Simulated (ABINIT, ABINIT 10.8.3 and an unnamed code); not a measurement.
# Excitons of BaO (Fm-3m): kernels and approximations

Aim: the absorption spectrum of BaO (Fm-3m) with electron-hole interaction, and what each part of the kernel does.

Main program and level: ABINIT 10.8.3 and the unnamed code; PBE and many-body steps on it, plane waves.

The database entry behind the starting cell differs from later determinations by our own check (about 0.7 % short), so it need not match the best structure at ambient conditions.

**1. Set-up**

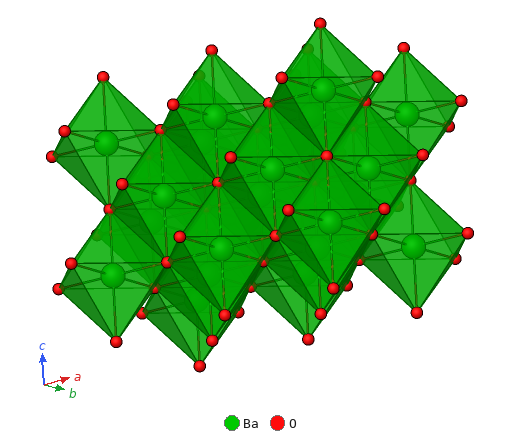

The starting structure, seen from a free direction (barium green, oxygen red). 2×1×1 cells are drawn. This picture shows the conventional cell, with its axes. Some periodic images of atoms are drawn too.

The cell and positions come from the Crystallography Open Database and are kept as given unless a step says otherwise. Spin-orbit coupling is left out unless a step names it.

**2. Empty states on the mesh, 6×6×6 mesh, 128 bands**

This step: ABINIT 10.8.3; DFT, PBE, plane waves, norm-conserving pseudopotentials.

The sums over transitions need many empty states on a uniform mesh; this step solves for them.

run.abi reads:

```
acell 3*1.0 Angstrom
rprim 
  -0.000000000000 2.750000000000 2.750000000000
  2.750000000000 -0.000000000000 2.750000000000
  2.750000000000 2.750000000000 -0.000000000000
ntypat 2
znucl 56 8
natom 2
typat 1 2
xred 
  0.000000000000 0.000000000000 0.000000000000
  0.500000000000 0.500000000000 0.500000000000
pp_dirpath "pseudos"
pseudos "Ba.upf, O.upf"
ecut 36
ngkpt 6 6 6
nshiftk 1
shiftk 0 0 0
kptopt 1
chksymbreak 0
irdden 1
istwfk *1
nband 128
prtvol 0
optdriver 6
gwr_task "HDIAGO"
paral_kgb 0
occopt 1
indata_prefix "in"
outdata_prefix "out"
tmpdata_prefix "tmp"
```

Launch:

```
$ OMP_NUM_THREADS=1 mpirun -n 4 abinit run.abi > log
```

Numbers of over 12 decimals in the logs are rounded to 6 here.

Log:

```text
.Version 10.8.3 of ABINIT. v10.8.2 released Aug 2026.

 Symmetries : space group Fm -3 m (#225); Bravais cF (face-center cubic)
[... echo of the input left out ...]
== DATASET  1 ==================================================================
-   mpi_nproc: 4, omp_nthreads: 1 (-1 if OMP is not activated)

--- !DatasetInfo
iteration_state: {dtset: 1, }
dimensions: {natom: 2, nkpt: 16, mband: 128, nsppol: 1, nspinor: 1, nspden: 1, mpw: 2914, }
cutoff_energies: {ecut:  36.0, pawecutdg:  -1.0, }
[...]
Direct band gap semiconductor
 Fundamental gap:     1.938 (eV)
   VBM:     5.775 (eV) at k: [ 5.0000E-01,  5.0000E-01,  0.0000E+00]
   CBM:     7.713 (eV) at k: [ 5.0000E-01,  5.0000E-01,  0.0000E+00]
 Direct gap:         1.938 (eV) at k: [ 5.0000E-01,  5.0000E-01,  0.0000E+00]

== END DATASET(S) ==============================================================
================================================================================

 -outvars: echo values of variables after computation  --------
           etotal      0.0000000000E+00
            nband         128
             nkpt          16
          spgroup         225
 [... the other variables as echoed above ...]

 Calculation completed.
```

Hardware: 4 MPI ranks of Arm Neoverse V1, shared host.

This step gave:

| Property | Result |
| --- | --- |
| gap | 1.938 eV |
| k of the valence top | 0.5, 0.5, 0 |
| k of the conduction bottom | 0.5, 0.5, 0 |
| least direct gap | 1.938 eV |
| k points computed | 16 |
| lowest point of the top converged band, above the valence top | 100.9182 eV |

On this mesh the gap is 1.938 eV.

The density comes from a self-consistent run that is not shown.

**3. Screening, 6×6×6 mesh, 120 bands, screening to 179.6 eV**

The RPA dielectric matrix is built and inverted for each q.

This step: RPA screening on PBE, plane waves, norm-conserving pseudopotentials.

Changes to run.abi since step 2:

```diff
@@ -20,10 +20,11 @@
 chksymbreak 0
-irdden 1
 istwfk *1
-nband 128
-prtvol 0
-optdriver 6
-gwr_task "HDIAGO"
-paral_kgb 0
 occopt 1
+irdwfk 1
+optdriver 3
+nband 120
+ecuteps 6.6
+inclvkb 2
+awtr 1
+symchi 1
 indata_prefix "in"
```

Log:

```text
.Version 10.8.3 of ABINIT. v10.8.2 released Aug 2026.

 Symmetries : space group Fm -3 m (#225); Bravais cF (face-center cubic)
[... echo of the input left out ...]
== DATASET  1 ==================================================================
-   mpi_nproc: 4, omp_nthreads: 1 (-1 if OMP is not activated)

--- !DatasetInfo
iteration_state: {dtset: 1, }
dimensions: {natom: 2, nkpt: 16, mband: 120, nsppol: 1, nspinor: 1, nspden: 1, mpw: 2914, }
cutoff_energies: {ecut:  36.0, pawecutdg:  -1.0, }
[...]
--------------------------------------------------------------------------------
[... chi0 elements left out ...]
 For q-point:  0.000010 0.000020 0.000030
  dielectric constant =   4.0145
  dielectric constant without local fields =   4.4929

  Average fulfillment of the sum rule on Im[epsilon] for q-point    1 :     84.74  [%]
[... wings left out ...]
  q-point number  2        q = ( 0.166667, 0.000000, 0.000000) [r.l.u.]
--------------------------------------------------------------------------------
[... chi0 elements left out ...]
  Average fulfillment of the sum rule on Im[epsilon] for q-point    2 :     97.61  [%]

 [... 14 further q-points ...]
```

Hardware: 4 MPI ranks.

Numbers from this step:

```
ε∞ with local fields, on this mesh, along the program's q direction : 4.014
the same without local fields                                       : 4.493
plasma frequency                                                    : 23.03 eV
plane waves in the screening matrix                                 : 259
```

Local fields lower ε∞ by 11 %.

**4. Self-energy, 6×6×6 mesh, 120 bands, screening to 179.6 eV**

The self-energy is evaluated for the states that the input lists, and the levels follow from it, in one-shot runs by the linearised quasiparticle equation.

This step: G0W0 on PBE, plane waves, norm-conserving pseudopotentials.

Changes to run.abi since step 3:

```diff
@@ -23,8 +23,17 @@
 irdwfk 1
-optdriver 3
+optdriver 4
 nband 120
+gwcalctyp 0
+ecutsigx 36
+symsigma 1
+nkptgw 2
+kptgw 
+  0.5000000000 0.5000000000 0.0000000000
+  0.0000000000 0.0000000000 0.0000000000
+bdgw 
+  6 10
+  6 12
 ecuteps 6.6
-inclvkb 2
-awtr 1
-symchi 1
+irdscr 1
+ppmodel 1
 indata_prefix "in"
```

Log:

```text
.Version 10.8.3 of ABINIT. v10.8.2 released Aug 2026.

 Symmetries : space group Fm -3 m (#225); Bravais cF (face-center cubic)
[... echo of the input left out ...]
== DATASET  1 ==================================================================
-   mpi_nproc: 4, omp_nthreads: 1 (-1 if OMP is not activated)

--- !DatasetInfo
iteration_state: {dtset: 1, }
dimensions: {natom: 2, nkpt: 16, mband: 120, nsppol: 1, nspinor: 1, nspden: 1, mpw: 2914, }
cutoff_energies: {ecut:  36.0, pawecutdg:  -1.0, }
[...]
Band     E0 <VxcDFT>   SigX SigC(E0)      Z dSigC/dE  Sig(E)    E-E0       E
[...]
11  10.476  -9.827  -4.987  -4.052   0.841  -0.189  -9.164   0.662  11.138
       12  10.476  -9.827  -4.987  -4.052   0.841  -0.189  -9.164   0.662  11.138

== END DATASET(S) ==============================================================
================================================================================

 -outvars: echo values of variables after computation  --------
           etotal      0.0000000000E+00
            nband         120
             nkpt          16
          spgroup         225
 [... the other variables as echoed above ...]

 Calculation completed.
```

Hardware: 4 MPI ranks.

Numbers from this step:

```
G0W0 gap on the points computed              : 2.909 eV
starting gap on the mesh                     : 1.938 eV
k of the valence top                         : 0.5, 0.5, 0
k of the conduction bottom                   : 0.5, 0.5, 0
least direct G0W0 gap on the computed points : 2.909 eV
```

The gap on the mesh goes from 1.94 eV to 2.91 eV, a correction of +0.97 eV.

The gap opens by 0.971 eV; the next steps shift the empty bands rigidly by 0.971 eV.

**5. RPA with local fields (no direct term)**

Light makes an electron and a hole together. The Bethe-Salpeter equation adds their screened attraction and their exchange, in a window of bands around the gap.

This step: Bethe-Salpeter equation on PBE with a scissors shift, plane waves, norm-conserving pseudopotentials.

Changes to run.abi since step 4:

```diff
@@ -23,17 +23,19 @@
 irdwfk 1
-optdriver 4
-nband 120
-gwcalctyp 0
-ecutsigx 36
-symsigma 1
-nkptgw 2
-kptgw 
-  0.5000000000 0.5000000000 0.0000000000
-  0.0000000000 0.0000000000 0.0000000000
-bdgw 
-  6 10
-  6 12
-ecuteps 6.6
+optdriver 99
+bs_calctype 1
+mbpt_sciss 0.971 eV
+bs_loband 6
+nband 11
+bs_exchange_term 1
+bs_coulomb_term 0
+bs_coupling 0
+bs_algorithm 2
+bs_freq_mesh 0 9 0.05 eV
+zcut 0.15 eV
+ecuteps 4
+ecutwfn 18
+inclvkb 2
 irdscr 1
-ppmodel 1
+bs_haydock_niter 300
+bs_haydock_tol -0.02 0
 indata_prefix "in"
```

Log:

```text
.Version 10.8.3 of ABINIT. v10.8.2 released Aug 2026.

 Symmetries : space group Fm -3 m (#225); Bravais cF (face-center cubic)
[... echo of the input left out ...]
== DATASET  1 ==================================================================
-   mpi_nproc: 4, omp_nthreads: 1 (-1 if OMP is not activated)

--- !DatasetInfo
iteration_state: {dtset: 1, }
dimensions: {natom: 2, nkpt: 16, mband: 11, nsppol: 1, nspinor: 1, nspden: 1, mpw: 1034, }
cutoff_energies: {ecut:  18.0, pawecutdg:  -1.0, }
electrons: {nelect:   1.60000000E+01, charge:   0.00000000E+00, occopt:   1.00000000E+00, tsmear:   1.00000000E-02, }

 Exciton: Calculation of dielectric properties by solving the Bethe-Salpeter equation
 in frequency domain and reciprocal space on a transitions basis set.
 Based on a program developed by L. Reining, V. Olevano, F. Sottile,
 S. Albrecht, and G. Onida. Incorporated in ABINIT by M. Giantomassi.

.Using double precision arithmetic ; gwpc =  8

[... cell and pseudopotentials left out ...]
--------------------------------------------------------------------------------

 ==== K-mesh for the wavefunctions ====
 Number of points in the irreducible wedge :    16
[... list of points left out ...]
 Together with 48 symmetry operations and time-reversal symmetry
 yields   216 points in the full Brillouin Zone.

 ==== Q-mesh for the screening function ====
 Number of points in the irreducible wedge :    16
[... list of points left out ...]
 Together with 48 symmetry operations and time-reversal symmetry
 yields   216 points in the full Brillouin Zone.

 vcoul_init : cutoff-mode = AUXILIARY_FUNCTION
 q-points for optical limit:   1
     1)      0.000010    0.000020    0.000030
 setmesh: FFT mesh size selected  =    24x   24x   24
          total number of points  =        13824

 ==== Fundamental parameters for the solution of the Bethe-Salpeter equation: ====
 Algorithm: Haydock technique.
 Dimension of the v, W matrices,  npweps  = 113
 Cutoff for the wavefunctions,    npwwfn  = 965
 Number of k-points in the IBZ,   nkibz   = 16
 Highest empty band included,     nband   = 11
 === Spin UP ===
 Number of resonant transitions          1944
 Lowest occupied state                   6
 Highest occupied state                  8
 Lowest unoccupied state                 9
 Highest unoccupied state                11
 Minimum frequency [eV]           Emin    =   0.00
 Maximum frequency [eV]           Emax    =   9.00
 Frequency step [eV]              dE      =   0.05
 Lorentzian broadening [eV]       eta     =   0.15
 RPA L0 with KS energies and KS wavefunctions
 Scissors operator energy [eV] =          0.97
 Local fields effects (v term) included
 Excitonic effects (W term) excluded
 Resonant-only calculation (Hermitian case)

 Calculating epsilon_Macro(q-->0,w), along the following directions:
 q = (  0.955039  0.000000  0.000000) [r.l.u.]
 q = (  0.000000  0.955039  0.000000) [r.l.u.]
 q = (  0.000000  0.000000  0.955039) [r.l.u.]
 q = (  0.000000  0.827088  0.827088) [r.l.u.]
 q = (  0.827088  0.000000  0.827088) [r.l.u.]
 q = (  0.827088  0.827088  0.000000) [r.l.u.]
 Number of electrons calculated from density =   15.9908; Expected =   16.0000
 average of density, n =  0.056970
 r_s =    1.6122
 omega_plasma =   23.0239 [eV]

. Writing resonant excitonic Hamiltonian on file out_BSR; file size=   0.03 [Gb].
 Writing KS-RPA macroscopic dielectric function without local fields to file: out_RPA_NLF_MDF
 Writing GW-RPA macroscopic dielectric function without local fields to file: out_GW_NLF_MDF
 >>> Haydock algorithm converged twice within haydock_tol=  -2.00E-02 after less than 100 iterations.
 >>> Haydock algorithm converged twice within haydock_tol=  -2.00E-02 after less than 100 iterations.
 >>> Haydock algorithm converged twice within haydock_tol=  -2.00E-02 after less than 100 iterations.
 >>> Haydock algorithm converged twice within haydock_tol=  -2.00E-02 after less than 100 iterations.
 >>> Haydock algorithm converged twice within haydock_tol=  -2.00E-02 after less than 100 iterations.
 >>> Haydock algorithm converged twice within haydock_tol=  -2.00E-02 after less than 100 iterations.
 Writing EXC Macroscopic dielectric function to file: out_EXC_MDF

 Macroscopic dielectric function:
 omega [eV] <KS_RPA_nlf>  <GW_RPA_nlf>  <BSE>
   0.0000   2.8328   0.0000   2.5491   0.0000   2.5158   0.0000
   0.0500   2.8331   0.0012   2.5492   0.0006   2.5159   0.0006
   0.1000   2.8337   0.0025   2.5496   0.0013   2.5161   0.0012
   0.1500   2.8347   0.0037   2.5501   0.0019   2.5166   0.0018
   0.2000   2.8361   0.0050   2.5508   0.0025   2.5173   0.0024
   0.2500   2.8380   0.0062   2.5518   0.0032   2.5182   0.0030
   0.3000   2.8402   0.0075   2.5529   0.0038   2.5193   0.0036
   0.3500   2.8429   0.0088   2.5543   0.0044   2.5206   0.0042
   0.4000   2.8460   0.0101   2.5559   0.0051   2.5221   0.0048
   0.4500   2.8496   0.0115   2.5577   0.0058   2.5238   0.0054

== END DATASET(S) ==============================================================
================================================================================

 -outvars: echo values of variables after computation  --------
           etotal      0.0000000000E+00
            nband          11
             nkpt          16
          spgroup         225
 [... the other variables as echoed above ...]

 Calculation completed.
```

Numbers from this step:

- direct gap of the transition levels: 2.909 eV
- transitions in the window: 1944

The ε₂ has structure finer than the step of the table below, so its rows give means over 0.5 eV, whole bins alone (the curve runs from 0 to 9 eV). Peaks (eV: height): BSE 4.30: 1.36, 5.35: 1.93, 6.10: 2.48, 7.55: 4.98, 8.65: 5.60; no electron-hole interaction 4.30: 1.51, 5.30: 2.03, 6.10: 2.71, 7.50: 5.24, 8.10: 4.66, 8.65: 5.25; Kohn-Sham, no shift 3.30: 1.51, 4.35: 2.02, 5.10: 2.69, 6.55: 5.30, 7.10: 4.67, 7.65: 5.21.

Mean over the three Cartesian directions of q; broadening 0.15 eV; transition window only. Limits: finite bands, cutoff and mesh; no spin-orbit coupling. The ε₂ by photon energy; means over each step:

```csv
photon energy (eV),BSE,no electron-hole interaction,"Kohn-Sham, no shift"
0.5,0.00607,0.00647,0.0131
1.0,0.0130,0.0139,0.0310
1.5,0.0221,0.0237,0.0724
2.0,0.0372,0.0400,0.374
2.5,0.0766,0.0832,0.554
3.0,0.367,0.400,0.770
3.5,0.526,0.583,0.975
4.0,0.705,0.802,1.20
4.5,0.866,0.928,1.50
5.0,1.12,1.28,2.17
5.5,1.43,1.47,2.11
6.0,2.04,2.21,3.26
6.5,1.92,2.13,4.50
7.0,3.00,3.36,4.29
7.5,4.19,4.47,4.51
8.0,4.04,4.33,3.74
8.5,4.79,4.52,1.51
```

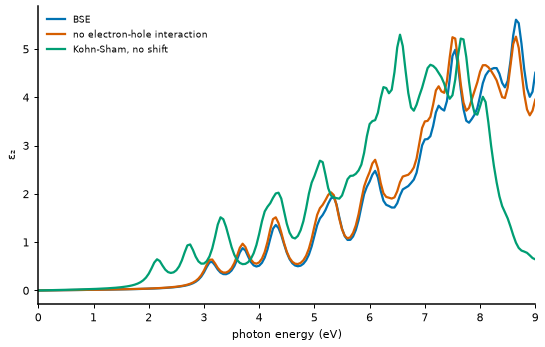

ε₂, plotted against photon energy.

**6. Dielectric constant by perturbation theory**

This step: unnamed code; DFT, PBE, linear response to an electric field, plane waves, PAW.

The response to a uniform field gives ε∞, a yardstick for the screening that GW builds on its mesh.

input.yaml reads:

```yaml
crystal:
  lattice:
    - [0.0, 2.75, 2.75]
    - [2.75, 0.0, 2.75]
    - [2.75, 2.75, 0.0]
  atoms:
    - { symbol: Ba, position: [0.0, 0.0, 0.0] }
    - { symbol: O, position: [0.5, 0.5, 0.5] }
kpoints:
  mp_grid: { grid: [6, 6, 6] }
hamiltonian:
  xc: pbe
scf:
  occupations: { method: fixed }
dielectric: {}
```

Launch:

```
$ dft run input.yaml --threads 4 --pin off --max-ram 14745MiB --backend cpu --events-out ev --progress --plain --runs-dir out
```

Log:

```text
Engine: dft, aarch64-unknown-linux-gnu
Pseudopotentials: kind: paw
Pseudopotential: Ba, paw, valence charge 10, recommended cutoff 420 eV (normal), Ba.paw
Pseudopotential: O, paw, valence charge 6, recommended cutoff 420 eV (normal), O.paw
Functional definition: PBE
  parameter kappa = 0.804
  parameter beta = 0.066725
  exchange = pbe_x(kappa = kappa, mu = beta*pi^2/3)
  correlation = pbe_c(beta = beta)
[...]
site 0:
         2.76973    0.00000    0.00000
         0.00000    2.76973   -0.00000
         0.00000   -0.00000    2.76973
    site 1:
        -2.76973   -0.00000   -0.00000
        -0.00000   -2.76973    0.00000
        -0.00000    0.00000   -2.76973
  Z* charge neutrality: 3.447e-3 e pre-enforcement
  solved inside a basis spanned on kpoints, on 6×6×6 k-points, its susceptibility summed on 10×10×10: ε∞ is read to err by 1.2e-2, Z* by 1.3e-2 e (field_mesh: kpoints solves on kpoints); Z* is corrected for what the basis lacks
[key lines of the parts left out:]
SCF converged after 10 iterations
Free energy (F): -6519.530719 eV
Fermi energy:    8.883283 eV
```

Wall time 6 s (4 threads); peak memory 0.37 GiB.

The field response gives a mean ε∞ of 4.21, which the model screening below takes as its input.

(Continued in part 2 of 2.)

[Paths, hosts, dates, memory and timing lines, banners, echoed tables and standing remarks are left out of the program output.]

[Logs are printed without paths, hosts, clocks, repeated set-up lines and the standing remarks that a program may print on its own settings, such as how far it seeks lower states.]

[Runs of the session that timed out or met a known fault of the program may be left out.]

[Hosts, paths, dates, database ids (printed as entryN), source tags and the programs' standing remarks are cut or masked in the printed files.]

[G0W0 gaps are taken among the corrected bands and points alone; a level outside them can change the order at an edge.]

[Where the unnamed code stands beside ABINIT at settings called matched, ABINIT's density can come from a denser mesh and the files from another edition; pairs whose starting gaps differed by over 0.03 eV were left out, so agreement reads better than it is.]
